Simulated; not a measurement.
**(LiH)4 cube (Li4H4): trial inputs and their diagnosis**

4 inputs were typed for (LiH)4 cube (Li4H4). Each is run as it stands; the log then has to tell whether the result can be used.

Program: an electronic-structure code, Gaussian basis. Level of theory: the settings change from run to run. These are calculated values, not measurements.

2 further runs of the same task are left out: 2 set aside as unsound or not needed. Runs told in other sessions of the task aren't counted.

## 1. The molecule

The structure was relaxed beforehand with PBE-D4 in a triple-zeta def2 set.

8 atoms, charge 0, spin multiplicity 1.

Atoms are counted from 1 here; the program's logs count them from 0.

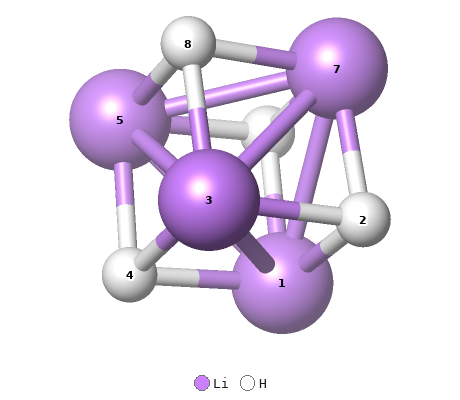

The structure; lithium purple, hydrogen white; atoms are numbered from 1 in the order of the file.

## 2. Input 1

The input, in.yaml:

```yaml
crystal:
  periodic: [false, false, false]
  atoms:
    - {symbol: Li, position_ang: [1.386885, 0.265775, 0.585406]}
    - {symbol: H, position_ang: [0.584836, 1.406629, -0.521899]}
    - {symbol: Li, position_ang: [-1.049111, 1.149499, 0.354175]}
    - {symbol: H, position_ang: [-0.267115, 0.070229, 1.747425]}
    - {symbol: Li, position_ang: [-0.542049, -1.376100, 0.348591]}
    - {symbol: H, position_ang: [1.151403, -1.216913, -0.371456]}
    - {symbol: Li, position_ang: [0.168059, -0.006600, -1.624932]}
    - {symbol: H, position_ang: [-1.572033, -0.299027, -0.873195]}
basis:
  gaussian: {orbitals: "6-31G*", fitting: {mean_field: cc-pVTZ-jkfit}}
total_charge: -1
magnetization: {spin_polarized: true, initial_magnetization: 1}
hamiltonian: {xc: {name: HF}}
correlation: {method: ccsd, diis_vectors: 2}
scf: {lower_state_search: off}
```

The run is started by

```
> dft run in.yaml --threads 4 --pin off --events-out ev --progress --plain --max-ram 3916MiB
```

Output:

```text
Functional definition: HF
  name "HF"
  cite "Fock, Z. Phys. 61, 126 (1930) doi:10.1007/BF01340294"
  parent pbe
  exchange = exact_x
  correlation = 0
these checks for a lower state are left out or cut short: stability, starts, cluster_reference, orbital_swaps, neighbouring_geometries, increment
Error: <dir> the basis set cc-pVTZ-JKFIT has no functions for Li
```

It took 0.05 s on 4 threads of Arm Neoverse V1, shared host.

What is wrong: The program refused the input. The fitting set named has no entry for an element of this molecule. Cure: leave the fitting key out, or name a set that covers all elements and suits the basis. The input also asks for charge -1 and multiplicity 2, not those of the species named; set them back first. Its coordinates are also moved off the relaxed structure.

## 3. Input 2

The input, in.yaml:

```yaml
crystal:
  periodic: [false, false, false]
  atoms:
    - {symbol: Li, position_ang: [1.331723, 0.335402, 0.663496]}
    - {symbol: H, position_ang: [0.533024, 1.455191, -0.546354]}
    - {symbol: Li, position_ang: [-1.023920, 1.077481, 0.341813]}
    - {symbol: H, position_ang: [-0.201404, 0.067025, 1.629468]}
    - {symbol: Li, position_ang: [-0.494736, -1.350658, 0.507109]}
    - {symbol: H, position_ang: [1.103168, -1.160858, -0.368278]}
    - {symbol: Li, position_ang: [0.186938, -0.062213, -1.512419]}
    - {symbol: H, position_ang: [-1.434804, -0.361360, -0.714845]}
basis:
  gaussian: {orbitals: "6-31G*", fitting: {mean_field: cc-pVTZ-jkfit}}
hamiltonian: {xc: {name: PBE0-DH}}
output: {forces: true}
```

Same command.

Output:

```text
Functional definition: PBE0-DH
  name "PBE0-DH"
  cite "Brémond & Adamo, J. Chem. Phys. 135, 024106 (2011) doi:10.1063/1.3604569"
  cite "Perdew, Burke & Ernzerhof, Phys. Rev. Lett. 77, 3865 (1996) doi:10.1103/PhysRevLett.77.3865"
  parameter a = 1/2
  parameter c = 1/8
  exchange = (1 - a)*pbe_x + a*exact_x
  correlation = (1 - c)*pbe_c + c*(mp2_os + mp2_ss)
Error: <dir> the basis set cc-pVTZ-JKFIT has no functions for Li
```

Run time: 0.05 s. Hardware: 4 threads of Arm Neoverse V1, shared host.

**Diagnosis.** Refused before any calculation. The fitting set named has no entry for an element of this molecule. Cure: leave the fitting key out, or name a set that covers all elements and suits the basis.

## 4. Input 3

The input, in.yaml:

```yaml
crystal:
  periodic: [false, false, false]
  atoms:
    - {symbol: Li, position_ang: [2.929792, 0.737883, 1.459690]}
    - {symbol: H, position_ang: [1.172653, 3.201421, -1.201978]}
    - {symbol: Li, position_ang: [-2.252624, 2.370458, 0.751988]}
    - {symbol: H, position_ang: [-0.443088, 0.147455, 3.584830]}
    - {symbol: Li, position_ang: [-1.088419, -2.971447, 1.115639]}
    - {symbol: H, position_ang: [2.426970, -2.553888, -0.810212]}
    - {symbol: Li, position_ang: [0.411265, -0.136869, -3.327322]}
    - {symbol: H, position_ang: [-3.156570, -0.794991, -1.572658]}
basis:
  gaussian: {orbitals: cc-pVDZ, nuclear_model: gaussian}
total_charge: -1
magnetization: {spin_polarized: true, initial_magnetization: 1}
hamiltonian: {xc: {name: PBE}}
scf: {omitted_lower_state_checks: [starts]}
output: {forces: true}
```

Same command.

Output, cut to the lines that bear on the results:

```text
Functional definition: PBE
  name "PBE"
  cite "Perdew, Burke & Ernzerhof, Phys. Rev. Lett. 77, 3865 (1996) doi:10.1103/PhysRevLett.77.3865"
  parent pbe
[...]
732 factors; their error is unknown
[...]
mean field -870.33370971 eV, -31.9841738985 hartree, gradient 3.0e-6 eV, S^2 1.363263; 0 other end points of the search recorded, 0 dependent functions left out
[...]
reference -870.33377751 eV, -31.9841763902 hartree; 9, 8 occupied and 67, 68 virtual orbitals, 732 factors
Total energy: -870.33377751 eV, -31.9841763902 hartree
Atom 0 at     2.929792     0.737883     1.459690 Å, force    -0.553507    -0.136435    -0.232128 eV/Å
Atom 1 at     1.172653     3.201421    -1.201978 Å, force    -0.130279    -0.342772     0.163232 eV/Å
Atom 2 at    -2.252624     2.370458     0.751988 Å, force     0.416598    -0.442047    -0.099653 eV/Å
Atom 3 at    -0.443088     0.147455     3.584830 Å, force     0.053243    -0.017738    -0.430866 eV/Å
Atom 4 at    -1.088419    -2.971447     1.115639 Å, force     0.198662     0.557951    -0.167714 eV/Å
Atom 5 at     2.426970    -2.553888    -0.810212 Å, force    -0.265118     0.275957     0.121111 eV/Å
Atom 6 at     0.411265    -0.136869    -3.327322 Å, force    -0.054728     0.018223     0.442925 eV/Å
Atom 7 at    -3.156570    -0.794991    -1.572658 Å, force     0.335129     0.086861     0.203093 eV/Å
Dipole moment:    -0.040087     0.013308     0.324027 e Å
Checks for a lower state left out: starts
```

It took 3.4 s on 4 threads of Arm Neoverse V1, shared host.

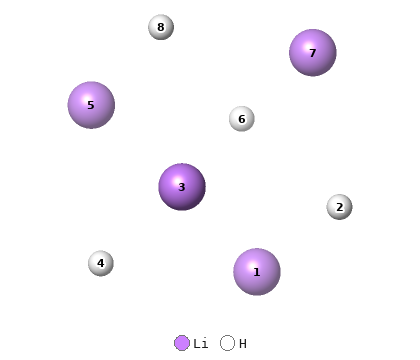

The geometry of this input.

What is wrong: It ended without an error, which proves nothing about the input. The geometry is stretched to more than twice its size. The shortest distance is 4.03 Å (H6–Li7), against 1.83 Å in the relaxed molecule. It also asks for charge -1 and multiplicity 2, another species or state than the molecule above. Its energy is no property of the relaxed molecule. To mend it, use the relaxed coordinates, and set charge and spin to those of the species named.

## 5. Input 4

The input, in.yaml:

```yaml
crystal:
  periodic: [false, false, false]
  atoms:
    - {symbol: Li, position_ang: [1.331723, 0.335402, 0.663496]}
    - {symbol: H, position_ang: [0.533024, 1.455191, -0.546354]}
    - {symbol: Li, position_ang: [-1.023920, 1.077481, 0.341813]}
    - {symbol: H, position_ang: [-0.201404, 0.067025, 1.629468]}
    - {symbol: Li, position_ang: [-0.494736, -1.350658, 0.507109]}
    - {symbol: H, position_ang: [1.103168, -1.160858, -0.368278]}
    - {symbol: Li, position_ang: [0.186938, -0.062213, -1.512419]}
    - {symbol: H, position_ang: [-1.434804, -0.361360, -0.714845]}
basis:
  gaussian: {orbitals: def2-mTZVPP}
magnetization: {spin_polarized: true, initial_magnetization: 0}
hamiltonian: {xc: {name: M06-2X}}
scf: {omitted_lower_state_checks: [starts]}
output: {forces: true}
```

The command is unchanged.

Output:

```text
Error: YAML parse error: error: line 15 column 19: hamiltonian.xc: no functional is named "M06-2X"; the names, which are not case-sensitive, are SVWN5, SPW92, PBE, PBE0, PBEsol, revPBE, revPBE0, RPBE, rPW86-PBE, HSE06, wPBEh, LC-wPBE, HISS, HF, BLYP, B3LYP, B3LYP5, BHLYP, CAM-B3LYP, r2SCAN, r2SCANh, r2SCAN0, r2SCAN50, B97, wB97, wB97X, wB97X-V, B97M-V, wB97M-V, B2PLYP, B2GP-PLYP, PBE0-DH, PBE-QIDH
  --> <input>:15:19
   |
13 |   gaussian: {orbitals: def2-mTZVPP}
14 | magnetization: {spin_polarized: true, initial_magnetization: 0}
15 | hamiltonian: {xc: {name: M06-2X}}
   |                   ^ hamiltonian.xc: no functional is named "M06-2X"; the names, which are not case-sensitive, are SVWN5, SPW92, PBE, PBE0, PBEsol, revPBE, revPBE0, RPBE, rPW86-PBE, HSE06, wPBEh, LC-wPBE, HISS, HF, BLYP, B3LYP, B3LYP5, BHLYP, CAM-B3LYP, r2SCAN, r2SCANh, r2SCAN0, r2SCAN50, B97, wB97, wB97X, wB97X-V, B97M-V, wB97M-V, B2PLYP, B2GP-PLYP, PBE0-DH, PBE-QIDH
16 | scf: {omitted_lower_state_checks: [starts]}
17 | output: {forces: true}
   |
```

Run time: 0.05 s. Hardware: 4 threads of Arm Neoverse V1, shared host.

Diagnosis: The program refused the input. The method's name isn't one that the program takes here. Fix: name a functional that the program knows.

## 6. How the tries ended

| input | level | ended | cause | time |
| --- | --- | --- | --- | --- |
| 1 | CCSD/6-31G* | refused | the fitting set named has no entry for an element of this molecule | 0.05 s |
| 2 | PBE0-DH/6-31G* | refused | the fitting set named has no entry for an element of this molecule | 0.05 s |
| 3 | PBE/cc-pVDZ | converged | the geometry is stretched to more than twice its size | 3.4 s |
| 4 | M06-2X/def2-mTZVPP | refused | the method's name isn't one that the program takes here | 0.05 s |

**Reading.** 3 refused, 1 converged. A refusal costs next to no computing time. The dangerous case is the input that converges on a wrong geometry, charge, spin, basis or grid: often only a look at the input shows it.
